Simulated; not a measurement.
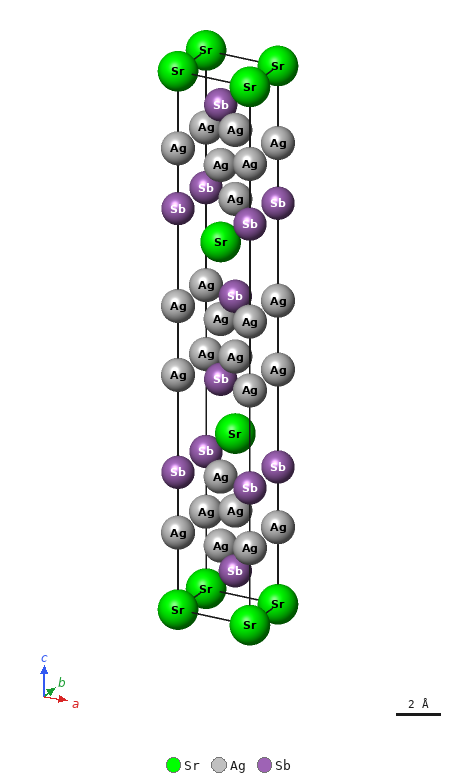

*The input geometry (spheres-only view of the cell 3 times as large as that of the calculation, set on its symmetry axes, seen slightly off an axis).*

## Run report: SrAg₄Sb₂, band-structure calculation

SrAg₄Sb₂ (R-3m, 7 atoms in the cell), computed with DFT, PBE, plane waves, PAW, no spin polarisation.

The structure derives from an entry of the Crystallography Open Database. The geometry comes from this level: r2SCAN. Figures and captions count atoms from 1; the log counts them from 0 in places.

The input:
```yaml
crystal:
  lattice:
    - [2.3731705722, 1.3701506687, 8.4473733471]
    - [-2.3731705722, 1.3701506687, 8.4473733471]
    - [0.0, -2.7403013374, 8.4473733471]
  atoms:
    - { symbol: Sr, position: [0.0, 0.0, 0.0] }
    - { symbol: Ag, position: [0.1431061681, 0.1431061681, 0.1431061681] }
    - { symbol: Ag, position: [0.8568938319, 0.8568938319, 0.8568938319] }
    - { symbol: Ag, position: [0.4360015754, 0.4360015754, 0.4360015754] }
    - { symbol: Ag, position: [0.5639984246, 0.5639984246, 0.5639984246] }
    - { symbol: Sb, position: [0.2550134516, 0.2550134516, 0.2550134516] }
    - { symbol: Sb, position: [0.7449865484, 0.7449865484, 0.7449865484] }
kpoints:
  mp_grid: { grid: [6, 6, 6] }
  band_path:
    path:
      - [[0.0, 0.0, 0.0], [0.5, 0.5, 0.5], [0.8157944468652, 0.1842055531348, 0.5]]
      - [[0.5, -0.1842055531348, 0.1842055531348], [0.5, -2.963900040062e-16, -3.058272944465e-16], [0.0, 0.0, 0.0], [0.3421027765674, -0.3421027765674, 5.014893516752e-19]]
      - [[0.6578972234326, 2.468018702527e-17, 0.3421027765674], [0.5, 2.943974953562e-16, 0.5], [0.0, 0.0, 0.0]]
    npoints: 10
hamiltonian:
  xc: pbe
scf:
  occupations: { method: fermi_dirac, width: 0.02 }
  n_extra_bands: 5
output:
  forces: true
  stress: true
  eigenvalues: true
```

Hardware: 4 threads of Arm Neoverse V1, 24 GiB of memory available, shared host.

Launch command:
```bash
dft run input.yaml --threads 4 --pin off --max-ram 9216MiB --backend cpu --events-out ev --progress --plain --runs-dir out
```

The program's output:
```
basis.fft_grid_basis auto: the FFT boxes are laid along the combinations [[1, 0, -1], [0, 1, -1], [0, 0, 1]] of the cell's own vectors, 4.746, 4.746 and 8.881 Å long. The dense box has 32×32×60 points. Along the cell's own vectors, as sized, it would have 60×60×60, 3.52 times as many. Of the 12 symmetry operations that the crystal satisfies within crystal.symmetry.tolerance (time reversal apart; of a slab, those that keep its plane) the dense box along the cell's own vectors carries 12, and the one as laid loses 8 of those. basis.fft_grid_basis: typed keeps the cell's own vectors: state it where this run's energies or levels are differenced outside the engine with another run's, or held beside a run that keeps those vectors.
scf.n_extra_bands = 5 over 58 filled bands (N_el = 116.0): the run solves 63 bands
Engine: dft, aarch64-unknown-linux-gnu
Pseudopotentials: kind: paw
Pseudopotential: Sr, paw, valence charge 10, recommended cutoff 420 eV (normal), Sr.paw
Pseudopotential: Ag, paw, valence charge 19, recommended cutoff 420 eV (normal), Ag.paw
Pseudopotential: Sb, paw, valence charge 15, recommended cutoff 420 eV (normal), Sb.paw
Functional definition: PBE
  parameter kappa = 0.804
  parameter beta = 0.06672455060314922
  exchange = pbe_x(kappa = kappa, mu = beta*pi^2/3)
  correlation = pbe_c(beta = beta)
Crystal: 7 atoms, lattice volume = 164.805 Å³
Basis set: ecut = 420 eV, 3179 PW (Γ), FFT grids on a1−a3, a2−a3, a3, exchange–correlation on 64×64×120 points (8 copies of the dense FFT grid, shifted against one another)
Bands: 63, of which v1, the nominal top of the filled ones, is band 58 counted from 1 (57 counted from 0)
Symmetry: 12 space group operations
Space group: R-3m (ITA 166), of the structure as read, at distance tolerance 5.5e-5 Å
k-points: 32 of 216
Non-local potential: Sr, projectors of the file, l = 0: 3, l = 1: 2, l = 2: 2
Non-local potential: Ag, projectors of the file, l = 0: 3, l = 1: 2, l = 2: 2, l = 3: 1
Non-local potential: Sb, projectors of the file, l = 0: 2, l = 1: 2, l = 2: 2, l = 3: 2
PAW form: soft (Blöchl's): semilocal exchange-correlation on the pseudo side does not see the compensation charge
PAW one-centre angular grid: Sr, 110 points (default); XC on 64 Gauss nodes
PAW one-centre angular grid: Ag, 590 points (default); XC on 64 Gauss nodes
PAW one-centre angular grid: Sb, 590 points (default); XC on 64 Gauss nodes
Initial density: superposition of atomic densities (neutral atoms: chi_scale 0, normalization atom), corrected by the library's trained network
Initial wavefunctions: pseudopotential atomic-orbital guess
Functional: x = pbe(κ = 0.804, μ = 0.2195149727645171), c = pbe(β = 0.06672455060314922)
SCF iter   1: F=—  HF=-46877.551737 eV  |F-HF|=—  |Δ(HF+E_count)|=         —  Δρ=1.83e-3  dr2=1.51e-2  ethr=1.77e-3  ⟨swp⟩=7.0  Hψ=8670  notcnv=0
preconditioner: auto → Kerker (q_TF=auto, 2.573 Å⁻¹)  [metal: Δε(μ)=0.021 eV  Ē_g=7.983 eV  σ=0.020 eV  W_gap=0.25  n_scr=42 (ndim 8)  ℏωp=22.8 eV  f_vac=0.001  D(μ)=2.83/eV (n_scr^D=16)]
SCF iter   2: F=—  HF=-46877.554409 eV  |F-HF|=—  |Δ(HF+E_count)|=   2.67e-3  Δρ=1.03e-3  dr2=3.89e-3  ethr=1.31e-5  ⟨swp⟩=2.3  Hψ=3589  notcnv=0  defer=9
SCF iter   3: F=—  HF=-46877.554084 eV  |F-HF|=—  |Δ(HF+E_count)|=   3.25e-4  Δρ=5.30e-4  dr2=1.40e-3  ethr=3.35e-6  ⟨swp⟩=2.8  Hψ=3139  notcnv=0  defer=9
SCF iter   4: F=—  HF=-46877.553834 eV  |F-HF|=—  |Δ(HF+E_count)|=   2.50e-4  Δρ=1.75e-4  dr2=1.59e-4  ethr=1.21e-6  ⟨swp⟩=2.0  Hψ=2858  notcnv=0  defer=9
SCF iter   5: F=—  HF=-46877.553823 eV  |F-HF|=—  |Δ(HF+E_count)|=   1.10e-5  Δρ=1.03e-4  dr2=5.28e-5  ethr=1.37e-7  ⟨swp⟩=2.7  Hψ=3193  notcnv=0  defer=9
SCF iter   6: F=—  HF=-46877.553802 eV  |F-HF|=—  |Δ(HF+E_count)|=   2.13e-5  Δρ=3.30e-5  dr2=1.15e-5  ethr=4.55e-8  ⟨swp⟩=2.0  Hψ=2133  notcnv=0  defer=9
SCF iter   7: F=—  HF=-46877.553801 eV  |F-HF|=—  |Δ(HF+E_count)|=   1.08e-6  Δρ=1.60e-5  dr2=4.12e-6  ethr=9.94e-9  ⟨swp⟩=2.0  Hψ=2107  notcnv=0  defer=9
SCF iter   8: F=—  HF=-46877.553801 eV  |F-HF|=—  |Δ(HF+E_count)|=   2.97e-7  Δρ=1.11e-5  dr2=1.73e-6  ethr=3.55e-9  ⟨swp⟩=1.8  Hψ=2066  notcnv=0  defer=9
SCF iter   9: F=—  HF=-46877.553800 eV  |F-HF|=—  |Δ(HF+E_count)|=   2.01e-7  Δρ=5.14e-6  dr2=4.16e-7  ethr=1.49e-9  ⟨swp⟩=2.0  Hψ=2122  notcnv=0  defer=9
SCF iter  10: F=-46877.553800 eV  HF=-46877.553800 eV  |F-HF|=4.85e-9  |Δ(HF+E_count)|=   6.56e-8  Δρ=2.15e-6  dr2=1.27e-8  ethr=8.62e-11  ⟨swp⟩=6.2  Hψ=8452  notcnv=0
SCF 1 converged in 10 iterations: F = -46877.553800 eV  dr2 = 1.27e-8
  greatest PAW one-centre occupation: 1.000 electrons in one spin orbital (limit 2), on the Ag atom at site 4 (counted from 0), in its partial waves of l = 0
```

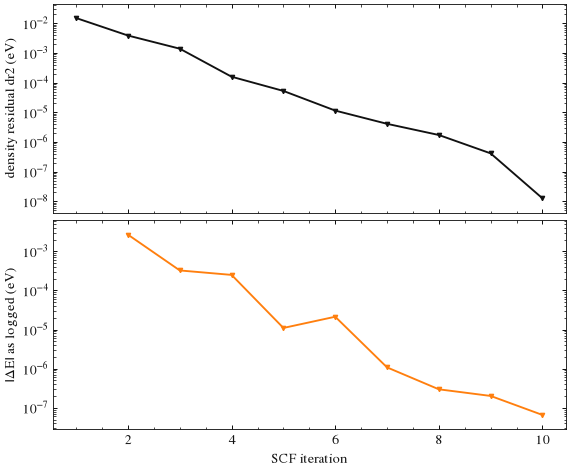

*Convergence of the self-consistent field: density residual dr2 and size of the energy change against the SCF iteration.*

The residual falls at every step.

```
NSCF: frozen V_eff on 73 k-points
SCF converged after 10 iterations
Free energy (F): -46877.553800 eV
Harris-Foulkes:  -46877.553800 eV  (|F-HF|=4.85e-9)
Internal energy: -46877.550289 eV  (E = F + TS)
E sigma→0 (E₀):  -46877.552045 eV
Entropy (-TS):   -0.003511 eV (-0.502 meV/atom)
Fermi energy:    12.783411 eV
--- Per-component energies (eV) ---
  E_band       = -1612.296303
  E_kinetic    = 2769.899291
  E_local      = -18013.208901  (includes V_loc(G=0)·N_el)
  E_nonlocal   = 1249.696490
  E_hartree    = 8179.342629
  E_xc         = -1189.725427
  E_vxc        = -1294.400536  (∫ρ·V_xc dr)
  E_paw        = -27457.817075  (= ΣΔE_a)
  E_vpaw       = -2682.965558  (= ΣTr[D̂ρ^β])
  E_aug_tail   = 0.001267  (compensation charges beyond the density's cutoff)
  E_ewald      = -12415.738561
  E_smearing   = -0.003511  (= −TS)
  E_closure    = 0.000000  (closes the sum)
  Σ components = -46877.553800   (vs F -46877.553800, Δ=0.00e0)
--- Forces (eV/Å), atoms counted from 1 ---
  atom   1  Sr    -0.00000000    -0.00000000    -0.00000000
  atom   2  Ag    -0.00000000    -0.00000000    -0.03627322
  atom   3  Ag    -0.00000000     0.00000000     0.03627322
  atom   4  Ag     0.00000000    -0.00000000    -0.04428766
  atom   5  Ag     0.00000000     0.00000000     0.04428766
  atom   6  Sb     0.00000000    -0.00000000     0.12829931
  atom   7  Sb    -0.00000000     0.00000000    -0.12829931
  max |Σ_I F_I| component: 2.78e-17 eV/Å
--- Stress (GPa, compression-positive) ---
        1.401634       0.000000       0.000000
        0.000000       1.401634      -0.000000
        0.000000      -0.000000       0.790092
  P = ⅓ Tr σ = 1.1978 GPa (11.978 kbar)
--- Band table (eV; the first three rows and the last of 32) ---
  k-point 0: bands = ["-79.5773", "-79.5768", "-79.4416", "-79.4365", "-43.0810", "-43.0810", "-43.0801", "-43.0801", "-43.0264", "-43.0168", "-42.9588", "-42.9511", "-42.9263", "-42.9263", "-42.8945", "-42.8945", "-23.0172", "-16.0836", "-16.0834", "-16.0817", "-16.0817", "-16.0815", "-16.0815", "-16.0666", "-16.0666", "-16.0663", "-16.0663", "-5.0917", "-5.0297", "-5.0297", "2.2006", "2.8644", "6.7981", "6.7981", "7.1719", "7.1719", "7.2781", "7.3238", "7.3238", "7.4218", "7.4218", "7.5832", "7.6329", "8.2002", "8.2002", "8.4024", "8.4845", "8.5733", "8.5733", "8.7318", "8.7318", "8.9108", "8.9108", "11.8724", "12.3717", "12.3717", "12.8058", "13.2414", "13.2414", "13.7612", "14.2172", "15.1139", "15.1139"]
  k-point 1: bands = ["-79.5773", "-79.5768", "-79.4413", "-79.4368", "-43.0815", "-43.0810", "-43.0801", "-43.0798", "-43.0268", "-43.0171", "-42.9584", "-42.9525", "-42.9264", "-42.9233", "-42.8960", "-42.8939", "-23.0166", "-16.0834", "-16.0833", "-16.0819", "-16.0817", "-16.0817", "-16.0814", "-16.0667", "-16.0665", "-16.0665", "-16.0662", "-5.0855", "-5.0497", "-5.0338", "2.3780", "2.9294", "6.7192", "6.8980", "6.9557", "7.1591", "7.2016", "7.3543", "7.4497", "7.5314", "7.6036", "7.6339", "7.8618", "8.1583", "8.2420", "8.3968", "8.4442", "8.5436", "8.6117", "8.6826", "8.7368", "8.7830", "8.8349", "10.9587", "11.4306", "12.0315", "12.3340", "12.6142", "13.7574", "14.1000", "14.2291", "15.3098", "15.5487"]
  k-point 2: bands = ["-79.5772", "-79.5768", "-79.4406", "-79.4377", "-43.0823", "-43.0805", "-43.0802", "-43.0798", "-43.0278", "-43.0176", "-42.9579", "-42.9543", "-42.9267", "-42.9180", "-42.8993", "-42.8927", "-23.0154", "-16.0832", "-16.0830", "-16.0822", "-16.0818", "-16.0817", "-16.0813", "-16.0668", "-16.0667", "-16.0662", "-16.0658", "-5.0899", "-5.0723", "-5.0419", "2.7759", "3.0729", "6.6539", "6.9154", "7.1250", "7.1271", "7.1937", "7.3722", "7.5427", "7.6545", "7.7285", "7.7490", "7.8223", "8.1303", "8.2244", "8.4107", "8.4623", "8.4695", "8.5654", "8.6467", "8.6791", "8.7685", "9.2253", "9.7615", "10.1295", "11.0227", "11.3844", "12.2069", "13.6503", "14.1870", "14.4620", "15.5522", "15.8810"]
  k-point 31: bands = ["-79.5773", "-79.5768", "-79.4416", "-79.4365", "-43.0810", "-43.0810", "-43.0801", "-43.0801", "-43.0264", "-43.0168", "-42.9588", "-42.9511", "-42.9263", "-42.9263", "-42.8945", "-42.8945", "-23.0172", "-16.0838", "-16.0833", "-16.0817", "-16.0817", "-16.0815", "-16.0815", "-16.0667", "-16.0667", "-16.0663", "-16.0663", "-5.0924", "-5.0297", "-5.0297", "2.4569", "2.5605", "6.7746", "6.7746", "7.2060", "7.2060", "7.2852", "7.3115", "7.3115", "7.4226", "7.4226", "7.4302", "8.0569", "8.1756", "8.2300", "8.2300", "8.5522", "8.5522", "8.7333", "8.7333", "8.7852", "8.9019", "8.9019", "10.8475", "12.4296", "12.4296", "13.1424", "13.1424", "13.1489", "13.6535", "15.1291", "15.1291", "15.4782"]
```

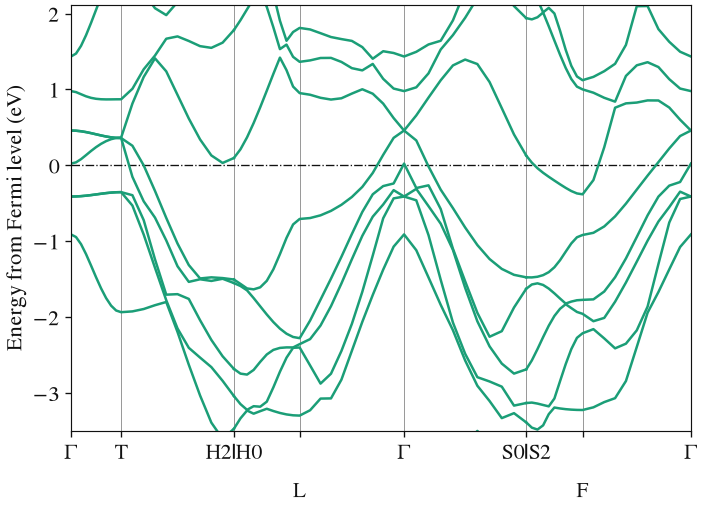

*Band structure along Γ–T–H2|H0–L–Γ–S0|S2–F–Γ, with energies from the Fermi level.*

Bands cross the Fermi level: a metal at this level of theory.

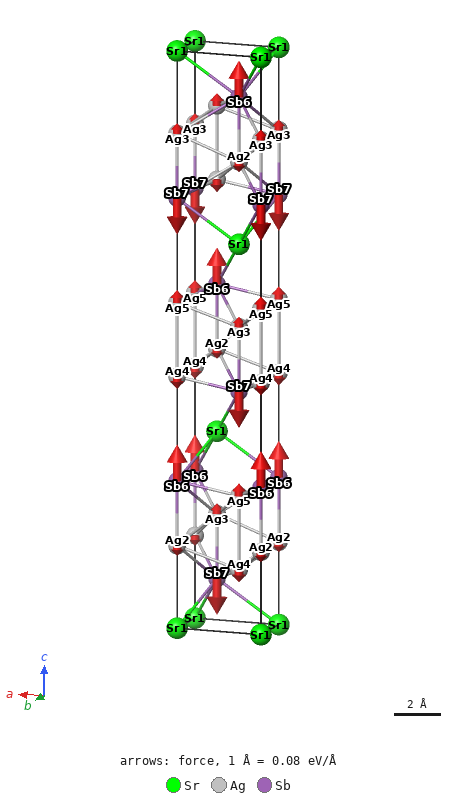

*Forces on the atoms as red arrows (ball-and-stick view of the cell 3 times as large as that of the calculation, set on its symmetry axes, seen at an oblique angle; atoms are numbered from 1 in the order of the input).*

The largest act on Sb6, Sb7 (0.13 eV/Å); Ag4, Ag5 (0.04 eV/Å). The geometry is not a stationary point of this energy.

Summary:

```csv
quantity,value
outcome,converged
space group (tolerance 0.01 Å),R-3m (166)
electrons treated,116
free energy,−46877.5538 eV
Fermi energy,12.783 eV
band gap,none (metallic)
pressure,1.20 GPa
largest force (length of the vector),0.128 eV/Å
wall time,12 s (CPU time 46 s)
peak memory,0.73 GiB
```
